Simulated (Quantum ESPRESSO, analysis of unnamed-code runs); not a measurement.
# AlN (P6_3mc):C_N (−1), modes by finite differences (Quantum ESPRESSO)

Aim: the highest vibrational modes at C_N in AlN (P6_3mc), charge −1, from forces under small displacements. Model: a cell of 72 host atoms with 1 N taken out and 1 C put in.

Program: Quantum ESPRESSO 7.5. Level of theory: Quantum ESPRESSO plane-wave DFT, LDA, GBRV 1.5 LDA potentials; relaxation and finite-displacement force constants of a defect supercell. Results are calculated unless marked as measured.

### 1. The structure

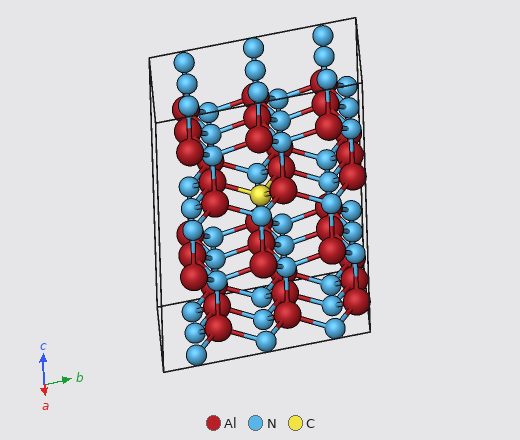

The cell as given, slightly off an axis (aluminium red, nitrogen blue, carbon yellow). Some periodic images of atoms are drawn too.

The cell holds 72 atoms: 36 Al, 35 N and 1 C. Its edges and angles: a = 9.277 Å, b = 9.277 Å, c = 9.906 Å, α = 90.0°, β = 90.0°, γ = 120.0°. It derives from AlN. Nearest the centre at fractional (0.556, 0.444, 0.440): C35 at 0.04 Å, Al58 at 1.88 Å, Al26 at 1.88 Å, Al34 at 1.90 Å, Al33 at 1.92 Å, N60 at 3.05 Å, N28 at 3.05 Å, N36 at 3.05 Å. The cell carries charge −1.

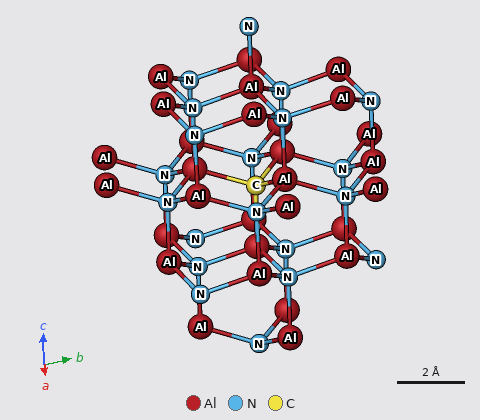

The atoms within 5 Å of the centre.

The host's cell was relaxed beforehand at this level; the supercell's shortest repeat is 9.3 Å, and it is sampled at the zone centre.

### 2. Relaxation

Harmonic modes want a structure without forces; the start is slightly displaced and has no symmetry.

Input file pw.in:

```
&CONTROL
  calculation = 'relax'
  prefix = 'pwscf'
  outdir = './tmp'
  pseudo_dir = './pseudo'
  tprnfor = .true.
  disk_io = 'low'
  nstep = 90
  forc_conv_thr = 0.00047
  etot_conv_thr = 0.0001
/
&SYSTEM
  ibrav = 0
  nat = 72
  ntyp = 3
  ecutwfc = 45
  ecutrho = 360
  nbnd = 152
  occupations = 'smearing'
  smearing = 'fd'
  degauss = 0.00073499
  tot_charge = -1
  nosym = .true.
/
&ELECTRONS
  conv_thr = 7d-08
  electron_maxstep = 100
  mixing_beta = 0.5
/
&IONS
  ion_dynamics = 'bfgs'
/
ATOMIC_SPECIES
Al    26.9815 al_lda_v1.uspp.F.UPF
N     14.0070 n_lda_v1.2.uspp.F.UPF
C     12.0110 c_lda_v1.2.uspp.F.UPF
CELL_PARAMETERS angstrom
   9.2774095709   -0.0000000020    0.0000000000
  -4.6387049355    8.0344724540    0.0000000000
   0.0000000000    0.0000000000    9.9064715423
ATOMIC_POSITIONS crystal
Al     0.2225030846    0.1116688545    0.2491642411
Al     0.1092467488    0.2213733734    0.4980778168
N      0.2235705263    0.1136132318    0.4396753896
N      0.1105651638    0.2231367365    0.1909610545
[... 4 atom lines left out ...]
Al     0.2223011674    0.4440954516    0.2457685489
[... 1 atom line left out ...]
N      0.2193022810    0.4435524994    0.4389390338
[... 1 atom line left out ...]
Al     0.2229951994    0.4460955596    0.7486956647
[... 11 atom lines left out ...]
Al     0.5547158743    0.1109294797    0.2514826541
Al     0.4452536463    0.2216113305    0.4990212466
N      0.5565732137    0.1139554711    0.4397725709
N      0.4442825776    0.2228804913    0.1902378039
[... 3 atom lines left out ...]
N      0.4461405131    0.2222121426    0.6913040051
Al     0.5537920190    0.4450916794    0.2470231160
Al     0.4408694388    0.5549871120    0.4982166942
C      0.5579162323    0.4486353034    0.4391613065
N      0.4436273722    0.5559390366    0.1911671718
Al     0.5550781066    0.4440599806    0.7506429726
[... 2 atom lines left out ...]
N      0.4439646755    0.5573703616    0.6907125184
Al     0.5551482384    0.7766743532    0.2493997356
[... 1 atom line left out ...]
N      0.5529043144    0.7793583568    0.4377767975
[... 1 atom line left out ...]
Al     0.5543326816    0.7749085747    0.7514707433
[... 4 atom lines left out ...]
Al     0.7784303094    0.2240255557    0.4995995057
[... 1 atom line left out ...]
N      0.7774403420    0.2215216170    0.1899665399
[... 3 atom lines left out ...]
N      0.7751119825    0.2189344789    0.6915334678
Al     0.8889176745    0.4445778221    0.2484402089
Al     0.7780096636    0.5545487127    0.4993629515
N      0.8859618153    0.4421740340    0.4424428811
N      0.7772301513    0.5561001108    0.1903695057
Al     0.8877014627    0.4434961030    0.7505333770
[... 2 atom lines left out ...]
N      0.7755765403    0.5529754830    0.6918584118
Al     0.8903201232    0.7775150804    0.2503998299
Al     0.7798171298    0.8904406741    0.5009744537
N      0.8895664268    0.7806061633    0.4385331264
N      0.7796321115    0.8898110391    0.1917434705
[... 3 atom lines left out ...]
N      0.7746083455    0.8893729896    0.6904878773
K_POINTS gamma
```

Command:

```sh
$ OMP_NUM_THREADS=1 mpirun -n 4 pw.x -in pw.in > pw.out
```

The log of the run:

```text
[shortened: banners, details of potentials and solvers, and blank lines are left out]
     gamma-point specific algorithms are used
     one sub-group per band group will be used
     scalapack distributed-memory algorithm (size of sub-group:  2*  2 procs)
     bravais-lattice index     =            0
     lattice parameter (alat)  =      17.5318  a.u.
     unit-cell volume          =    4983.1010 (a.u.)^3
     number of atoms/cell      =           72
     number of atomic types    =            3
     number of electrons       =       288.00
     number of Kohn-Sham states=          152
     kinetic-energy cutoff     =      45.0000  Ry
     charge density cutoff     =     360.0000  Ry
     scf convergence threshold =      7.0E-08
     mixing beta               =       0.5000
     number of iterations used =            8  plain     mixing
     energy convergence thresh.=      1.0E-04
     force convergence thresh. =      4.7E-04
     Exchange-correlation= SLA  PZ   NOGX NOGC
                           (   1   1   0   0   0   0   0)
     nstep                     =           90
     crystal axes: (cart. coord. in units of alat)
               a(1) = (   1.000000  -0.000000   0.000000 )
               a(2) = (  -0.500000   0.866025   0.000000 )
               a(3) = (   0.000000   0.000000   1.067806 )
     PseudoPot. # 1 for Al read from file:
     al_lda_v1.uspp.F.UPF
     Pseudo is Ultrasoft + core correction, Zval =  3.0
[...]
PseudoPot. # 2 for N  read from file:
     n_lda_v1.2.uspp.F.UPF
     Pseudo is Ultrasoft + core correction, Zval =  5.0
     PseudoPot. # 3 for C  read from file:
     c_lda_v1.2.uspp.F.UPF
     Pseudo is Ultrasoft + core correction, Zval =  4.0
     atomic species   valence    mass     pseudopotential
     Al                3.00    26.98150     Al( 1.00)
     N                 5.00    14.00700     N ( 1.00)
     C                 4.00    12.01100     C ( 1.00)
     No symmetry found
     site n.     atom                  positions (alat units)
         1        Al     tau(   1) = (   0.1666687   0.0967081   0.2660590  )
         2        Al     tau(   2) = (  -0.0014399   0.1917150   0.5318504  )
         3        N      tau(   3) = (   0.1667639   0.0983919   0.4694879  )
         4        N      tau(   4) = (  -0.0010032   0.1932421   0.2039093  )
[...]
number of k points=     1  Fermi-Dirac smearing, width (Ry)=  0.0007
                       cart. coord. in units 2pi/alat
        k(    1) = (   0.0000000   0.0000000   0.0000000), wk =   2.0000000
     Dense  grid:   287232 G-vectors     FFT dimensions: ( 108, 108, 120)
     Smooth grid:   101602 G-vectors     FFT dimensions: (  75,  75,  80)
     starting charge     286.9208, renormalised to     288.0000
     Self-consistent Calculation
     iteration #  1     ecut=    45.00 Ry     beta= 0.50
     total energy              =    -956.39991223 Ry
     estimated scf accuracy    <      21.88733875 Ry
     iteration #  2     ecut=    45.00 Ry     beta= 0.50
     total energy              =    -962.80419024 Ry
     estimated scf accuracy    <       2.09102836 Ry
     iteration #  3     ecut=    45.00 Ry     beta= 0.50
     total energy              =    -962.88262058 Ry
     estimated scf accuracy    <       0.22075363 Ry
[...]
c_bands:  1 eigenvalues not converged
[...]
c_bands:  1 eigenvalues not converged
[...]
[... 69 further cycles ...]
[...]
estimated scf accuracy    <       0.00000016 Ry
     iteration #  4     ecut=    45.00 Ry     beta= 0.50
     total energy              =    -963.00085506 Ry
     estimated scf accuracy    <       0.00000001 Ry
     iteration #  5     ecut=    45.00 Ry     beta= 0.50
     total energy              =    -963.00085506 Ry
     estimated scf accuracy    <          3.0E-09 Ry
     iteration #  6     ecut=    45.00 Ry     beta= 0.50
     End of self-consistent calculation
          k = 0.0000 0.0000 0.0000 ( 12749 PWs)   bands (ev):
    -8.1556  -7.2376  -7.1922  -6.9107  -6.8826  -6.8819  -6.8230  -6.8222
    -6.6446  -6.2015  -6.2008  -6.1921  -6.1916  -6.1435  -6.1429  -6.1086
    -6.1080  -6.0968  -6.0960  -6.0427  -5.8729  -5.7228  -5.5205  -5.4977
    -5.4776  -5.4775  -5.4018  -5.4017  -5.3392  -5.3291  -5.2944  -5.2939
[...]
the Fermi energy is    10.3017 ev
!    total energy              =    -963.00085501 Ry
     estimated scf accuracy    <          1.8E-10 Ry
     smearing contrib. (-TS)   =       0.00000000 Ry
     internal energy E=F+TS    =    -963.00085501 Ry
     The total energy is F=E-TS. E is the sum of the following terms:
     one-electron contribution =     -29.18749742 Ry
     hartree contribution      =     200.11975292 Ry
     xc contribution           =    -352.42466300 Ry
     ewald contribution        =    -781.50844751 Ry
     convergence has been achieved in   6 iterations
     Forces acting on atoms (cartesian axes, Ry/au):
     atom    1 type  1   force =    -0.00021491   -0.00026101    0.00006275
     atom    2 type  1   force =     0.00023044    0.00022692    0.00001848
     atom    3 type  2   force =    -0.00005822   -0.00018777   -0.00000877
     atom    4 type  2   force =    -0.00000327    0.00022728   -0.00013379
[...]
Total force =     0.002245     Total SCF correction =     0.000025
     Energy error            =      1.2E-05 Ry
     Gradient error          =      5.3E-04 Ry/Bohr
     number of scf cycles    =  12
     number of bfgs steps    =  11
     energy             old  =    -963.0008434862 Ry
     energy             new  =    -963.0008550073 Ry
     CASE: energy            _new < energy            _old
     new trust radius        =       0.0015704930 bohr
     new conv_thr            =       0.0000000007 Ry
ATOMIC_POSITIONS (crystal)
Al               0.2233863666        0.1118586918        0.2496248709
Al               0.1120261105        0.2229775306        0.4982853242
N                0.2196535506        0.1082773780        0.4406542958
N                0.1105999306        0.2222202469        0.1912813372
[...]
Self-consistent Calculation
     iteration #  1     ecut=    45.00 Ry     beta= 0.50
     total energy              =    -963.00086164 Ry
     estimated scf accuracy    <       0.00000502 Ry
     iteration #  2     ecut=    45.00 Ry     beta= 0.50
     total energy              =    -963.00086223 Ry
     estimated scf accuracy    <       0.00000051 Ry
     iteration #  3     ecut=    45.00 Ry     beta= 0.50
     total energy              =    -963.00086226 Ry
     estimated scf accuracy    <       0.00000009 Ry
     iteration #  4     ecut=    45.00 Ry     beta= 0.50
     total energy              =    -963.00086227 Ry
     estimated scf accuracy    <          9.5E-09 Ry
     iteration #  5     ecut=    45.00 Ry     beta= 0.50
     total energy              =    -963.00086228 Ry
     estimated scf accuracy    <          2.2E-09 Ry
     iteration #  6     ecut=    45.00 Ry     beta= 0.50
     End of self-consistent calculation
          k = 0.0000 0.0000 0.0000 ( 12749 PWs)   bands (ev):
    -8.1556  -7.2376  -7.1922  -6.9102  -6.8828  -6.8822  -6.8232  -6.8225
    -6.6440  -6.2007  -6.2006  -6.1923  -6.1918  -6.1438  -6.1433  -6.1086
    -6.1080  -6.0972  -6.0965  -6.0424  -5.8728  -5.7226  -5.5210  -5.4973
    -5.4774  -5.4772  -5.4021  -5.4018  -5.3389  -5.3295  -5.2946  -5.2942
[...]
the Fermi energy is    10.3015 ev
!    total energy              =    -963.00086228 Ry
     estimated scf accuracy    <          1.4E-10 Ry
     smearing contrib. (-TS)   =       0.00000000 Ry
     internal energy E=F+TS    =    -963.00086228 Ry
     The total energy is F=E-TS. E is the sum of the following terms:
     one-electron contribution =     -29.18699974 Ry
     hartree contribution      =     200.11947058 Ry
     xc contribution           =    -352.42465608 Ry
     ewald contribution        =    -781.50867703 Ry
     convergence has been achieved in   6 iterations
     Forces acting on atoms (cartesian axes, Ry/au):
     atom    1 type  1   force =    -0.00015746   -0.00013113    0.00006954
     atom    2 type  1   force =     0.00011638    0.00015907    0.00000080
     atom    3 type  2   force =    -0.00006627   -0.00021074   -0.00000419
     atom    4 type  2   force =    -0.00000429    0.00012637   -0.00011389
[...]
Total force =     0.001725     Total SCF correction =     0.000022
     Energy error            =      7.3E-06 Ry
     Gradient error          =      4.1E-04 Ry/Bohr
     bfgs converged in  13 scf cycles and  12 bfgs steps
     (criteria: energy <  1.0E-04 Ry, force <  4.7E-04 Ry/Bohr)
     End of BFGS Geometry Optimization
     Final energy             =    -963.0008622755 Ry
Begin final coordinates
ATOMIC_POSITIONS (crystal)
Al               0.2233863666        0.1118586918        0.2496248709
Al               0.1120261105        0.2229775306        0.4982853242
N                0.2196535506        0.1082773780        0.4406542958
N                0.1105999306        0.2222202469        0.1912813372
[...]
End final coordinates
   JOB DONE.
```

The job ended after 5.5 min (4 MPI ranks of Intel Xeon Platinum 8259CL at 2.50GHz (Skylake/Cascade Lake), shared host; peak memory 1.4 GiB).

The steps of the relaxation:

| step | energy less that of the first step (eV) |
| --- | --- |
| 0 | 0.0000 |
| 1 | -0.5520 |
| 2 | -0.6364 |
| 3 | -0.6596 |
| 4 | -0.6767 |
| 5 | -0.6848 |
| 6 | -0.6895 |
| 7 | -0.6916 |
| 8 | -0.6927 |
| 9 | -0.6931 |
| 10 | -0.6934 |
| 11 | -0.6935 |
| 12 | -0.6936 |

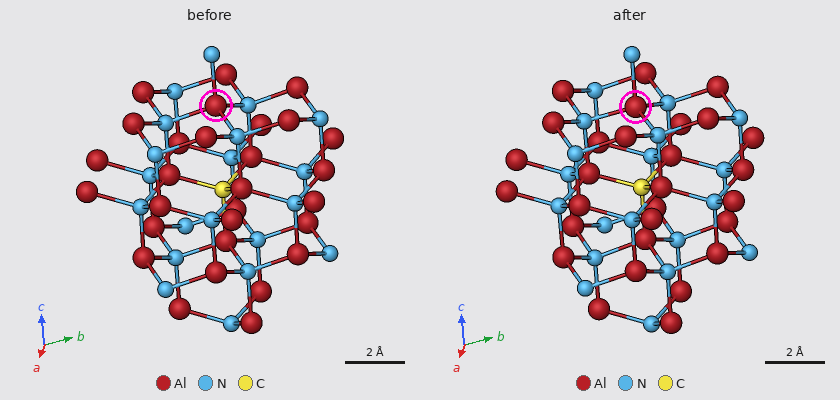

Before and after: the atoms that start within 5 Å of the centre. Al37, which moves most, is ringed if it is among them.

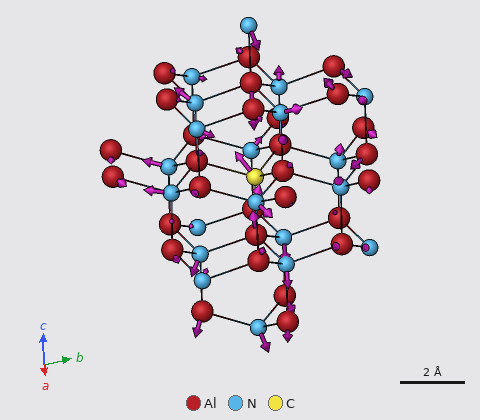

Displacements in the relaxation near the centre, exaggerated; the longest in the cell stands for 0.09 Å.

The atoms that moved most (Å):

| atom | dx | dy | dz | length |
| --- | --- | --- | --- | --- |
| Al37 | -0.002 | 0.003 | -0.088 | 0.088 |
| C35 | -0.008 | -0.033 | 0.044 | 0.055 |
| N64 | 0.033 | 0.037 | 0.017 | 0.052 |
| N39 | -0.004 | 0.016 | -0.045 | 0.048 |
| N59 | 0.035 | 0.026 | -0.018 | 0.047 |
| N27 | 0.004 | -0.046 | 0.009 | 0.047 |
| N36 | -0.005 | 0.003 | -0.046 | 0.047 |
| Al33 | 0.015 | -0.004 | 0.043 | 0.046 |

From the first step to the last the energy fell by 0.694 eV, and the largest move was 0.09 Å (Al37).

### 3. Displaced atoms

Forces at +u and −u give one row of force constants by a central difference; the threshold is tighter, since small differences of forces are read.

5 atoms, the light atom and those nearest to it (Al26, Al33, Al34, C35 and Al58) are moved by ±0.015 Å along x, y and z, one at a time: 30 runs. The first:

Input file pw.in:

```
&CONTROL
  calculation = 'scf'
  prefix = 'pwscf'
  outdir = './tmp'
  pseudo_dir = './pseudo'
  tprnfor = .true.
  disk_io = 'low'
/
&SYSTEM
  ibrav = 0
  nat = 72
  ntyp = 3
  ecutwfc = 45
  ecutrho = 360
  nbnd = 152
  occupations = 'smearing'
  smearing = 'fd'
  degauss = 0.00073499
  tot_charge = -1
  nosym = .true.
/
&ELECTRONS
  conv_thr = 1d-09
  electron_maxstep = 100
  mixing_beta = 0.5
  startingpot = 'file'
  startingwfc = 'file'
/
ATOMIC_SPECIES
Al    26.9815 al_lda_v1.uspp.F.UPF
N     14.0070 n_lda_v1.2.uspp.F.UPF
C     12.0110 c_lda_v1.2.uspp.F.UPF
CELL_PARAMETERS angstrom
   9.2774095709   -0.0000000020    0.0000000000
  -4.6387049355    8.0344724540    0.0000000000
   0.0000000000    0.0000000000    9.9064715423
ATOMIC_POSITIONS crystal
Al     0.2233863666    0.1118586918    0.2496248709
Al     0.1120261105    0.2229775306    0.4982853242
[... 23 atom lines left out ...]
Al     0.4455073372    0.2221874973    0.4998209617
[... 6 atom lines left out ...]
Al     0.5551673107    0.4445833695    0.2514010886
Al     0.4437950162    0.5556953517    0.4998500190
C      0.5550515184    0.4445858822    0.4436019802
[... 1 atom line left out ...]
Al     0.5550583374    0.4444334889    0.7417374291
[... 20 atom lines left out ...]
Al     0.7774343642    0.5557413455    0.4998099852
[... 13 atom lines left out ...]
N      0.7772124660    0.8886914666    0.6903603519
K_POINTS gamma
```

The log of the run:

```text
[shortened: banners, details of potentials and solvers, and blank lines are left out]
[banner, memory and clock lines left out]
     gamma-point specific algorithms are used
     one sub-group per band group will be used
     bravais-lattice index     =            0
     lattice parameter (alat)  =      17.5318  a.u.
     unit-cell volume          =    4983.1010 (a.u.)^3
     number of atoms/cell      =           72
     number of atomic types    =            3
     number of electrons       =       288.00
     number of Kohn-Sham states=          152
     kinetic-energy cutoff     =      45.0000  Ry
     charge density cutoff     =     360.0000  Ry
     scf convergence threshold =      1.0E-09
     mixing beta               =       0.5000
     number of iterations used =            8  plain     mixing
     Exchange-correlation= SLA  PZ   NOGX NOGC
                           (   1   1   0   0   0   0   0)
     crystal axes: (cart. coord. in units of alat)
[...]
The initial density is read from file :
     ./tmp/pwscf.save/charge-density
     Self-consistent Calculation
     iteration #  1     ecut=    45.00 Ry     beta= 0.50
     total energy              =    -963.00037972 Ry
     estimated scf accuracy    <       0.00091210 Ry
     iteration #  2     ecut=    45.00 Ry     beta= 0.50
[...]
total energy              =    -963.00069316 Ry
     estimated scf accuracy    <          1.2E-09 Ry
     iteration # 10     ecut=    45.00 Ry     beta= 0.50
[...]
k = 0.0000 0.0000 0.0000 ( 12749 PWs)   bands (ev):
    -8.1556  -7.2376  -7.1924  -6.9102  -6.8845  -6.8812  -6.8244  -6.8209
[...]
the Fermi energy is    10.3013 ev
!    total energy              =    -963.00069316 Ry
     estimated scf accuracy    <          1.5E-10 Ry
[...]
convergence has been achieved in  10 iterations
     Forces acting on atoms (cartesian axes, Ry/au):
     atom    1 type  1   force =    -0.00018965   -0.00010134    0.00123362
[...]
Total force =     0.013975     Total SCF correction =     0.000014
```

It took 35 s on 4 MPI ranks; peak memory 0.76 GiB.

Force on C35 when it is itself moved (eV/Å):

| move | Fx | Fy | Fz |
| --- | --- | --- | --- |
| −x | 0.4102 | -0.0100 | -0.0069 |
| +x | -0.4038 | -0.0099 | -0.0066 |
| −y | 0.0031 | 0.4120 | -0.0068 |
| +y | 0.0032 | -0.4012 | -0.0068 |
| −z | 0.0030 | -0.0022 | 0.3401 |
| +z | 0.0033 | -0.0023 | -0.3262 |

The 30 runs took 16 min together.

### 4. The modes

The force constants among the moved atoms are symmetrised, corrected on the diagonal by the sum over all atoms, weighted by the masses and diagonalised.

Frequencies (cm⁻¹): 320, 341, 341, 415, 415, 435, 449, 459, 459, 472, 472, 560, 781, 859, 860.

The highest, neighbours within 1.3 cm⁻¹ together:

| mode (cm⁻¹) | modes | mostly on | share |
| --- | --- | --- | --- |
| 859 | 2 | C35 | 0.80 |
| 781 | 1 | C35 | 0.79 |
| 560 | 1 | 4 Al atoms | 1.00 |
| 472 | 2 | 3 Al atoms | 1.00 |
| 459 | 2 | 4 Al atoms | 1.00 |
| 449 | 1 | 4 Al atoms | 1.00 |
| 435 | 1 | 3 Al atoms | 1.00 |
| 415 | 2 | 4 Al atoms | 1.00 |

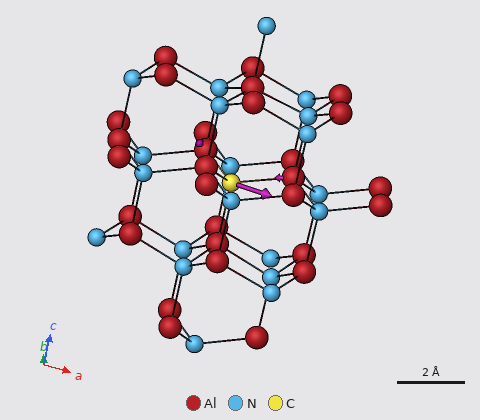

Displacements in the mode at 859 cm⁻¹; arrows are exaggerated.

With one mass changed (modes that lie mostly on that atom and can be followed):

| atom | new mass (u) | mode (cm⁻¹) | with the new mass (cm⁻¹) | old over new |
| --- | --- | --- | --- | --- |
| C35 | 13.003 | 860 | 833 | 1.032 |
| C35 | 13.003 | 859 | 833 | 1.032 |
| C35 | 13.003 | 781 | 757 | 1.031 |

### 5. Summary of results

```yaml
atoms_displaced: 5
highest_modes: 859 (2 modes), 781, 560, 472 (2 modes) cm⁻¹
highest_mode_lies_on: C35, share 0.80
```

**Reading.** The highest mode lies at 859 cm⁻¹, with a share of 0.80 on C35. In the relaxed cell the nearest neighbours of C35 are Al34 at 1.87 Å, Al58 at 1.87 Å and Al26 at 1.87 Å. A mass of 13.00 u on C35 moves the 860 cm⁻¹ mode to 833 cm⁻¹, a ratio of 1.032 against 1.040 for the atom alone on a fixed wall. The host's spectrum isn't part of this session; modes inside it are discrete here only because the other atoms are held. The runs told in this session's steps took 22 min of wall time together, on 4 MPI ranks. Limits: harmonic modes at zero temperature, one cell at the zone centre, and LDA's own bond lengths, which move frequencies by a few per cent; hydrogen in a bridge or a short hydrogen bond is strongly anharmonic, and modes on the outer displaced atoms depend on the cut.

[Logs are printed without paths, hosts, clocks, repeated set-up lines and the standing remarks that a program may print on its own settings, such as how far it seeks lower states.]

[Hosts, paths, dates, database ids (printed as entryN), source tags and the programs' standing remarks are cut or masked in the printed files.]
